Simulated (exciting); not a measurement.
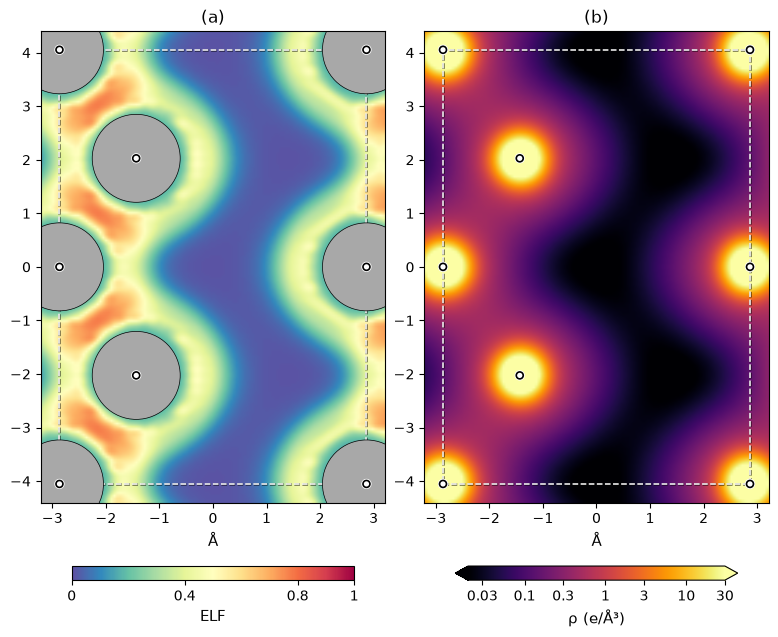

Ge. (a) electron localisation function; (b) electron density on the (011) plane of the conventional cell. Circles mark the nuclei in the plane (Ge). Grey discs cover the atomic cores in the ELF map.

Space group Fd-3m.

Computed with exciting sodium, Kohn-Sham DFT of a periodic cell, revPBE with TS, all-electron LAPW+lo, shipped species files.

```
Ge
1.0
     5.73227    0.00000    0.00000
     0.00000    5.73227    0.00000
     0.00000    0.00000    5.73227
Ge
8
Direct
  0.25000 0.25000 0.25000
  0.75000 0.75000 0.25000
  0.75000 0.25000 0.75000
  0.25000 0.75000 0.75000
  0.00000 0.00000 0.00000
  0.50000 0.50000 0.00000
  0.50000 0.00000 0.50000
  0.00000 0.50000 0.50000
```

Question: Interpret the plot.

Answer: Atoms in the plane: Ge. Ge–Ge (2.48 Å): the density is about 0.49 e/Å³ at the midpoint; the ELF peaks at about 0.75 between the atoms: a covalent bond. Between the atoms the lowest density in this plane is 0.02 e/Å³.

Cost: the exciting run behind this (2 atoms in its input) needed 2.2 min of wall time on one thread of Intel Xeon Platinum 8488C (Sapphire Rapids). The host was shared with other jobs, which can slow a run.
